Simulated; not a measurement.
# Run report: BAs, field-gradient calculation

BAs (F-43m, 2 atoms in the cell), computed with DFT, PBEsol, PAW with the program's default frozen-core files, scalar-relativistic, no spin polarisation.

The structure derives from an entry of the Crystallography Open Database. Its volume is 0.96 times that of the source entry. It belongs to a series of runs on one base structure; here: functional pbesol, volume scaled by 0.96, PAW files.

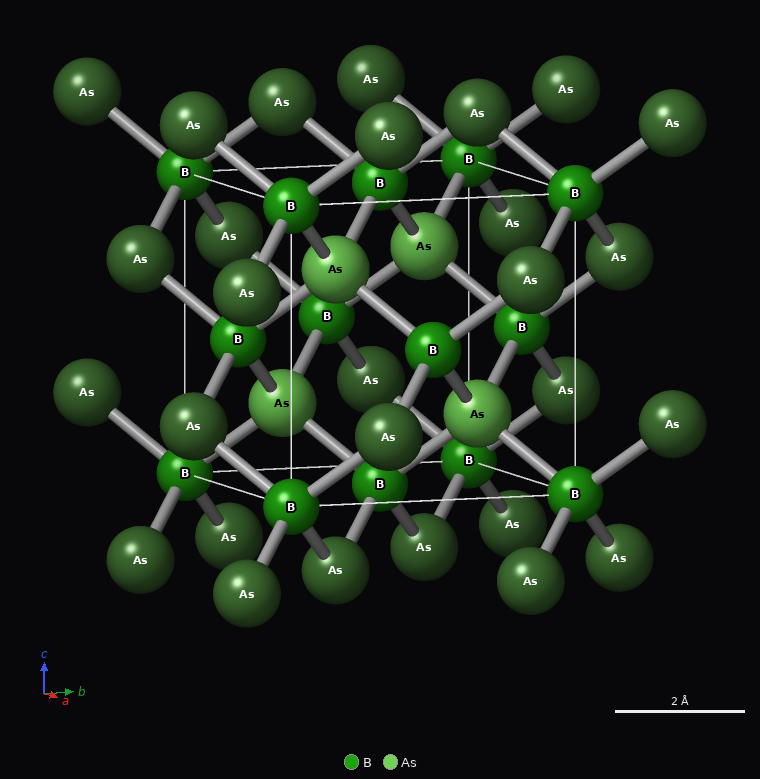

**Figure 1.** The structure as given in the input (ball-and-stick view of the cell 4 times as large as that of the calculation, set on its symmetry axes, seen slightly off an axis; neighbours outside the cell are drawn fainter).

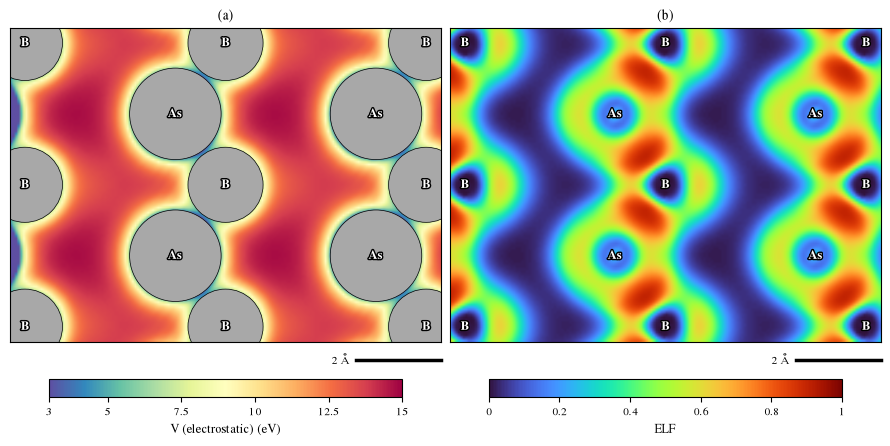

**Figure 2.** (a) electrostatic potential (local pseudopotential plus Hartree) felt by an electron; (b) ELF on the (110) plane of the conventional cell. Grey discs, where drawn, cover atomic cores. B–As (2.04 Å): the ELF peaks at about 0.90 between the atoms (a covalent bond). Outside the cores the potential energy rises away from the atoms and is highest about 2.0 Å from the nearest atoms; outside the discs it spans about 12 eV, and its zero is arbitrary. The fields are those of the smooth PAW valence density.

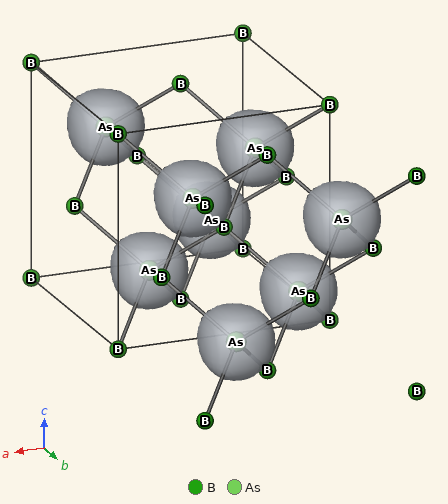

**Figure 3.** Isosurface of the valence charge density (pseudo) at 1 e/Å³ (grey), seen at an oblique angle. Sticks mark near contacts. The outline is the cell set on symmetry axes. At this value the density breaks into separate islands; it holds about 60 % of the electrons treated as valence. It is pinched off along the B–As (2.04 Å) contacts. On the grid the lowest density along these lines, outside the cores, is 0.78 e/Å³ (B–As, 2.04 Å).

The input and output of the run follow.

Input
```yaml
crystal:
  lattice:
    - [0.0, 2.3562190158, 2.3562190158]
    - [2.3562190158, 0.0, 2.3562190158]
    - [2.3562190158, 2.3562190158, 0.0]
  atoms:
    - { symbol: B, position: [0.0, 0.0, 0.0] }
    - { symbol: As, position: [0.75, 0.75, 0.75] }
kpoints:
  mp_grid: { grid: [15, 15, 15] }
scf:
  occupations: { method: fermi_dirac, width: 0.03 }
hamiltonian:
  xc: pbesol
  pseudopotentials: { kind: paw }
output:
  forces: true
  stress: true
  eigenvalues: true
  efg: { contact_densities: true }
  write_density: true
  write_potential: true
  elf: true
  volumetric_format: npy
```

Launched with:
```bash
dft run input.yaml --threads 1 --pin off --max-ram 2048MiB --backend cpu --events-out ev --progress --plain --runs-dir out
```

Log
```
Engine: dft, aarch64-unknown-linux-gnu
Pseudopotentials: kind: paw
Pseudopotential: B, paw, valence charge 3, recommended cutoff 420 eV (normal), B.paw
Pseudopotential: As, paw, valence charge 15, recommended cutoff 420 eV (normal), As.paw
Functional definition: PBEsol
  exchange = pbesol_x
  correlation = pbesol_c
Crystal: 2 atoms, lattice volume = 26.162 Å³
Basis set: ecut = 420 eV, 531 PW (Γ), exchange–correlation on 48×48×48 points (8 copies of the dense FFT grid, shifted against one another)
Bands: 13, of which v1, the nominal top of the filled ones, is band 9 counted from 1 (8 counted from 0)
Symmetry: 24 space group operations
Space group: F-43m (ITA 216), of the structure as read, at distance tolerance 3.0e-5 Å
k-points: 120 of 3375 (time reversal used)
Non-local potential: B, projectors of the file, l = 0: 2, l = 1: 2, l = 2: 1
Non-local potential: As, projectors of the file, l = 0: 2, l = 1: 2, l = 2: 3, l = 3: 1
PAW form: soft (Blöchl's): semilocal exchange-correlation on the pseudo side does not see the compensation charge
PAW frozen core: B, regenerated for the run's functional, and the local potential with it (the file was generated under x = pbe(κ = 0.804, μ = 0.2195149727645171), c = pbe(β = 0.06672455060314922))
PAW frozen core: As, regenerated for the run's functional, and the local potential with it (the file was generated under x = pbe(κ = 0.804, μ = 0.2195149727645171), c = pbe(β = 0.06672455060314922))
PAW one-centre angular grid: B, 110 points (default); XC on 64 Gauss nodes
PAW one-centre angular grid: As, 590 points (default); XC on 64 Gauss nodes
Initial density: superposition of atomic densities (neutral atoms: chi_scale 0, normalization atom), corrected by the library's trained network
Initial wavefunctions: pseudopotential atomic-orbital guess
Functional: x = pbesol(κ = 0.804, μ = 0.12345679012345678), c = pbesol(β = 0.046)
SCF iter   1: F=—  HF=-4965.755457 eV  |F-HF|=—  |Δ(HF+E_count)|=         —  Δρ=4.83e-3  dr2=8.16e-3  ethr=1.77e-3  ⟨swp⟩=5.9  Hψ=8876  notcnv=0
preconditioner: auto → none  [insulator: Δε(μ)=1.017 eV  Ē_g=12.705 eV  σ=0.030 eV  W_gap=1.00  n_scr=8 (ndim 8)  ℏωp=20.5 eV  f_vac=0.000  D(μ)=0.00/eV (n_scr^D=0)  ε∞_Penn≈3.6]
SCF iter   2: F=—  HF=-4965.752935 eV  |F-HF|=—  |Δ(HF+E_count)|=   2.52e-3  Δρ=1.00e-3  dr2=2.85e-4  ethr=4.54e-5  ⟨swp⟩=2.1  Hψ=3121  notcnv=0
SCF iter   3: F=—  HF=-4965.752826 eV  |F-HF|=—  |Δ(HF+E_count)|=   1.09e-4  Δρ=4.02e-4  dr2=2.59e-5  ethr=1.58e-6  ⟨swp⟩=2.0  Hψ=2640  notcnv=0
SCF iter   4: F=—  HF=-4965.752838 eV  |F-HF|=—  |Δ(HF+E_count)|=   1.19e-5  Δρ=1.79e-4  dr2=3.97e-6  ethr=1.44e-7  ⟨swp⟩=1.5  Hψ=1800  notcnv=0
iter 5 did not close the SCF: its close was put off for the readings that it lacked (scf_convergence_deferred on its scf_iter line)
SCF iter   5: F=-4965.752842 eV  HF=-4965.752842 eV  |F-HF|=8.73e-8  |Δ(HF+E_count)|=   4.05e-6  Δρ=2.36e-5  dr2=6.06e-8  ethr=2.20e-8  ⟨swp⟩=2.0  Hψ=2022  notcnv=0
SCF iter   6: F=-4965.752842 eV  HF=-4965.752842 eV  |F-HF|=3.97e-10  |Δ(HF+E_count)|=   9.50e-8  Δρ=1.36e-6  dr2=2.54e-10  ethr=3.37e-10  ⟨swp⟩=5.0  Hψ=8357  notcnv=0
SCF 1 converged in 6 iterations: F = -4965.752842 eV  dr2 = 2.54e-10
  greatest PAW one-centre occupation: 0.999 electrons in one spin orbital (limit 2), on the As atom at site 1 (counted from 0), in its partial waves of l = 2
SCF converged after 6 iterations
Free energy (F): -4965.752842 eV
Harris-Foulkes:  -4965.752842 eV  (|F-HF|=3.97e-10)
Internal energy: -4965.752842 eV  (E = F + TS)
E sigma→0 (E₀):  -4965.752842 eV
Fermi energy:    12.209323 eV
--- Per-component energies (eV) ---
  E_band       = -202.206304
  E_kinetic    = 153.674790
  E_local      = -1660.394153  (includes V_loc(G=0)·N_el)
  E_nonlocal   = -655.396097
  E_hartree    = 926.214551
  E_xc         = -111.362509
  E_vxc        = -118.367352  (∫ρ·V_xc dr)
  E_paw        = -1870.051881  (= ΣΔE_a)
  E_vpaw       = 225.847199  (= ΣTr[D̂ρ^β])
  E_aug_tail   = 0.000006  (compensation charges beyond the density's cutoff)
  E_ewald      = -1749.418689
  E_core_change = 0.981140  (= ΣΔE_core)
  E_smearing   = -0.000000  (= −TS)
  E_closure    = -0.000000  (closes the sum)
  Σ components = -4965.752842   (vs F -4965.752842, Δ=0.00e0)
--- Forces (eV/Å), atoms counted from 1 ---
  atom   1  B     -0.00000000     0.00000000    -0.00000000
  atom   2  As    -0.00000000     0.00000000    -0.00000000
  max |Σ_I F_I| component: 5.57e-16 eV/Å
--- Stress (GPa, compression-positive) ---
        5.292208       0.000000      -0.000000
       -0.000000       5.292208       0.000000
       -0.000000       0.000000       5.292208
  P = ⅓ Tr σ = 5.2922 GPa (52.922 kbar)
--- PAW observables at the nuclei: V_zz in 10²¹ V/m², potentials from the cell's mean, atoms counted from 1 ---
  atom   1  B  V_zz =    +0.000000   η = 0.0000   by run symmetry: forbidden
            electrostatic potential = -327.385908 V   contact ρ = 481.521160 e/Å³
  atom   2  As V_zz =    -0.000000   η = 0.0000   by run symmetry: forbidden
            electrostatic potential = -4516.819838 V   contact ρ = 235036.157496 e/Å³
--- Band table (eV; the first three rows and the last of 120) ---
  k-point 0: bands = ["-24.1781", "-24.1781", "-24.1781", "-24.1515", "-24.1515", "-4.1188", "11.6972", "11.6972", "11.6972", "14.9929", "14.9929", "14.9929", "16.8789"]
  k-point 1: bands = ["-24.1780", "-24.1777", "-24.1777", "-24.1515", "-24.1515", "-4.0427", "10.9691", "11.5432", "11.5432", "15.1624", "15.1945", "15.1945", "17.2470"]
  k-point 2: bands = ["-24.1775", "-24.1766", "-24.1766", "-24.1514", "-24.1514", "-3.8160", "9.4777", "11.1853", "11.1853", "15.1982", "15.6633", "15.6633", "18.1678"]
  k-point 119: bands = ["-24.1743", "-24.1693", "-24.1598", "-24.1548", "-24.1479", "0.4112", "3.4878", "5.7352", "6.5173", "16.4958", "17.8016", "18.6867", "19.2838"]
```

File rho_z.tsv
```
# z_ang	rho[e/angstrom^3]
# format = dft-planar-average/11
# lattice	0.000000000	2.356219016	2.356219016
# lattice	2.356219016	0.000000000	2.356219016
# lattice	2.356219016	2.356219016	0.000000000
# sites	2
# site	5	0.000000000	0.000000000	0.000000000
# site	33	3.534328524	3.534328524	3.534328524
0.000000	4.760500e-1
0.138842	3.935670e-1
0.277683	3.375429e-1
0.416525	2.939888e-1
0.555366	2.574876e-1
0.694208	2.274217e-1
0.833049	2.048196e-1
0.971891	1.908207e-1
1.110732	1.860800e-1
1.249574	1.906281e-1
1.388415	2.050417e-1
1.527257	2.341868e-1
1.666098	2.932057e-1
1.804940	4.123037e-1
1.943782	6.312780e-1
2.082623	9.711187e-1
2.221465	1.388602e0
2.360306	1.758234e0
2.499148	1.928579e0
2.637989	1.827830e0
2.776831	1.519058e0
2.915672	1.145796e0
3.054514	8.283899e-1
3.193355	6.102401e-1
```

File v_z.tsv
```
# z_ang	v_es[eV]	v_tot[eV]
# format = dft-planar-average/11
# xc	pbesol
# density_cutoff_ev	1680
# datasets	B=:simpson_from_first_knot:soft:shift=-132863	As=:simpson_from_first_knot:soft:shift=-1129921
# lattice	0.000000000	2.356219016	2.356219016
# lattice	2.356219016	0.000000000	2.356219016
# lattice	2.356219016	2.356219016	0.000000000
# sites	2
# site	5	0.000000000	0.000000000	0.000000000
# site	33	3.534328524	3.534328524	3.534328524
0.000000	8.037346e-1	-1.133992e1
0.138842	2.182679e0	-9.445467e0
0.277683	4.239224e0	-6.805222e0
0.416525	6.510658e0	-3.947371e0
0.555366	8.631957e0	-1.295604e0
0.694208	1.039810e1	9.237911e-1
0.833049	1.162914e1	2.504633e0
0.971891	1.225220e1	3.353479e0
1.110732	1.238256e1	3.584411e0
1.249574	1.204892e1	3.225520e0
1.388415	1.117020e1	2.193997e0
1.527257	9.923766e0	6.673426e-1
1.666098	8.707176e0	-9.547362e-1
1.804940	7.856118e0	-2.332253e0
1.943782	7.479677e0	-3.323592e0
2.082623	7.460264e0	-3.970004e0
2.221465	7.564784e0	-4.434350e0
2.360306	7.542043e0	-4.930750e0
2.499148	7.087086e0	-5.742306e0
2.637989	5.984918e0	-7.069852e0
2.776831	4.332744e0	-8.805286e0
2.915672	2.527519e0	-1.055277e1
3.054514	1.079054e0	-1.181008e1
3.193355	4.237958e-1	-1.214608e1
```

Summary

| quantity | value |
| --- | --- |
| outcome | converged |
| space group (tolerance 0.01 Å) | F-43m (216) |
| electrons treated | 18 |
| free energy | −4965.7528 eV |
| Fermi energy | 12.209 eV |
| pressure | 5.29 GPa |
| field gradient V_zz (10²¹ V/m²) | zero at all sites |
| largest force (length of the vector) | under 0.001 eV/Å |
| hardware | 1 thread of Arm Neoverse V2, 24 GiB of memory available, shared host |
| wall time | 4.8 s |
| peak memory | 0.37 GiB |

Remarks

The cell is under a pressure of 5.3 GPa at this level, so it is not at its equilibrium volume.
